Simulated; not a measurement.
## CH4FNOS: single-point calculation

System: CH4FNOS.
Method: RKS PBE0-D4/def2-TZVPP.

The geometry is the reactant side of a reaction. The reaction was set up to form O5–H6 and H1–F7 and to break H1–S2 and H6–F7 (atoms counted from 1 in the order of the input); sticks are drawn by distance alone. The geometry comes from this level: PBE0-D4/def2-TZVP.

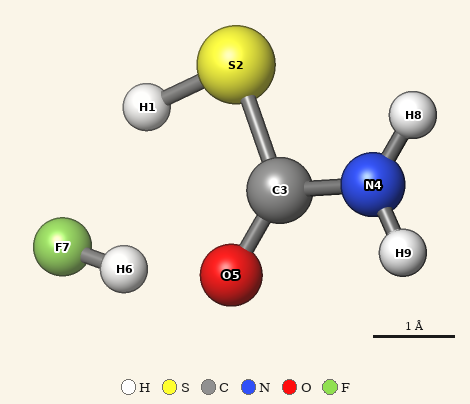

The structure as given in the input (ball-and-stick view, seen at a tilt; atoms are numbered from 1 in the order of the input).

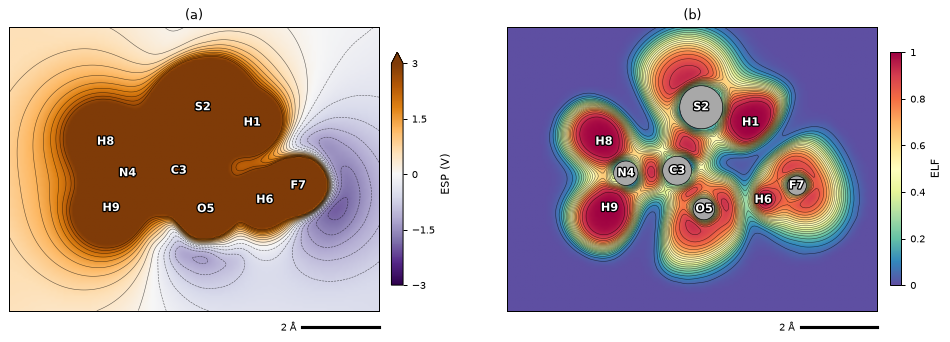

(a) electrostatic potential; (b) electron localisation function on the molecular plane. Grey discs, where drawn, cover atomic cores. The section cuts through H, S, C, N, O and F sites. O5···H6 (1.56 Å): the ELF is only about 0.30 between them; by its geometry a hydrogen bond between the two molecules, with no shared pair. C–O (1.22 Å): the ELF peaks at about 0.90 between the atoms (a multiple bond by its length, whose ELF region spreads away from the axis). C–N (1.34 Å): the ELF peaks at about 0.90 between the atoms (a shared electron pair). F–H (0.96 Å): the ELF climbs to about 1 towards the hydrogen, as it does in any bond to H; a covalent bond by its length.

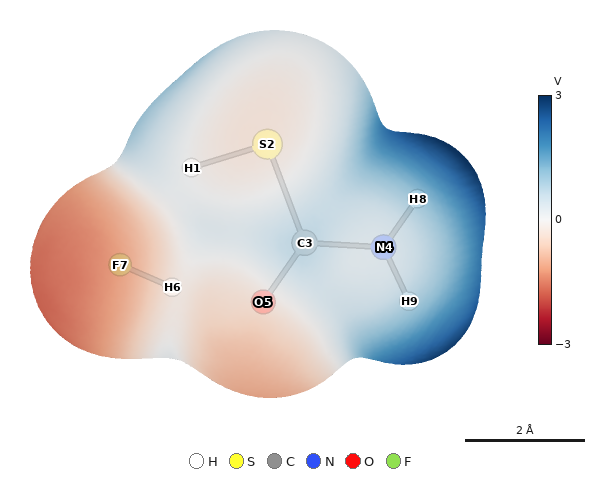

The electrostatic potential painted on the density surface at 0.002 e/bohr³, seen face on; the colour scale runs from red (negative) to blue (positive).

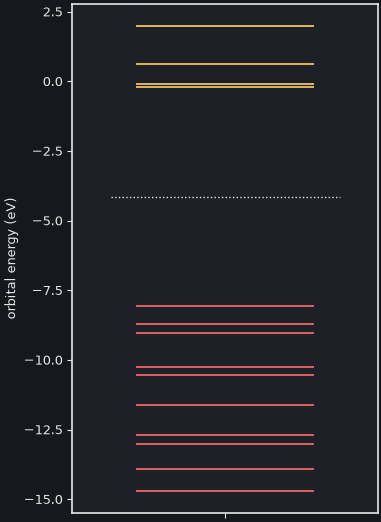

Orbital energies near the frontier; the dotted line parts filled from empty levels, and levels within 0.02 eV of each other stand side by side. Highest filled −8.08 eV, lowest empty −0.21 eV, 7.87 eV apart.

The input that produced these results follows, with the program's output.

Input:
```yaml
crystal:
  periodic: [false, false, false]
  atoms:
    - {symbol: H, position_ang: [-1.886747, 0.140218, 0.416404]}
    - {symbol: S, position_ang: [-1.139114, 1.153023, -0.068544]}
    - {symbol: C, position_ang: [0.338453, 0.172914, -0.133926]}
    - {symbol: N, position_ang: [1.407577, 0.841279, -0.593755]}
    - {symbol: O, position_ang: [0.401160, -0.999917, 0.202115]}
    - {symbol: H, position_ang: [-0.928537, -1.642608, 0.717594]}
    - {symbol: F, position_ang: [-1.831461, -1.819205, 0.989817]}
    - {symbol: H, position_ang: [1.356323, 1.804424, -0.870245]}
    - {symbol: H, position_ang: [2.282346, 0.349871, -0.659459]}
basis:
  gaussian: {orbitals: def2-TZVPP}
hamiltonian: {xc: pbe0, dispersion: d4}
output: {orbitals: {seedname: orbitals}}
```

Launch command:
```bash
dft run in.yaml --threads 4 --pin off --events-out ev --progress --plain --max-ram 9574MiB
```

Output:
```
Functional definition: PBE0
  name "PBE0"
  cite "Adamo & Barone, J. Chem. Phys. 110, 6158 (1999) doi:10.1063/1.478522"
  cite "Perdew, Burke & Ernzerhof, Phys. Rev. Lett. 77, 3865 (1996) doi:10.1103/PhysRevLett.77.3865"
  parent pbe
  parameter a = 0.25
  parameter kappa = 0.804
  parameter beta = 0.06672455060314922
  exchange = (1 - a)*pbe_x(kappa = kappa, mu = beta*pi^2/3) + a*exact_x
  correlation = pbe_c(beta = beta)
1193 factors; their error is unknown
mean field evaluation 1: about -18177.2042 eV, gradient 6.7e1 eV
mean field evaluation 2: about -18166.6934 eV, gradient 1.0e2 eV
mean field evaluation 4: about -18184.4955 eV, gradient 6.7e0 eV
mean field evaluation 8: about -18184.5717 eV, gradient 2.6e-1 eV
mean field evaluation 16: about -18184.6089 eV, gradient 7.4e-5 eV
mean field -18184.60889603 eV, -668.2720509583 hartree, gradient 2.8e-5 eV, S^2 0.000000; 0 other end points of the search recorded, 0 dependent functions left out
reference -18184.60891924 eV, -668.2720518115 hartree; 25, 25 occupied and 197, 197 virtual orbitals, 1193 factors
Total energy: -18184.74974091 eV, -668.2772269124 hartree
```

Results in brief:

- outcome: converged
- total energy: −18184.7497 eV
- mean-field energy: −18184.6089 eV
- dispersion energy: −0.1408 eV
- SCF solution under orbital rotations: stable
- HOMO: −8.08 eV
- LUMO: −0.21 eV
- hardware: 4 threads of Arm Neoverse V1, 23 GiB of memory available, shared host
- wall time: 2.6 s (CPU time 9.5 s)
- peak memory: 0.47 GiB
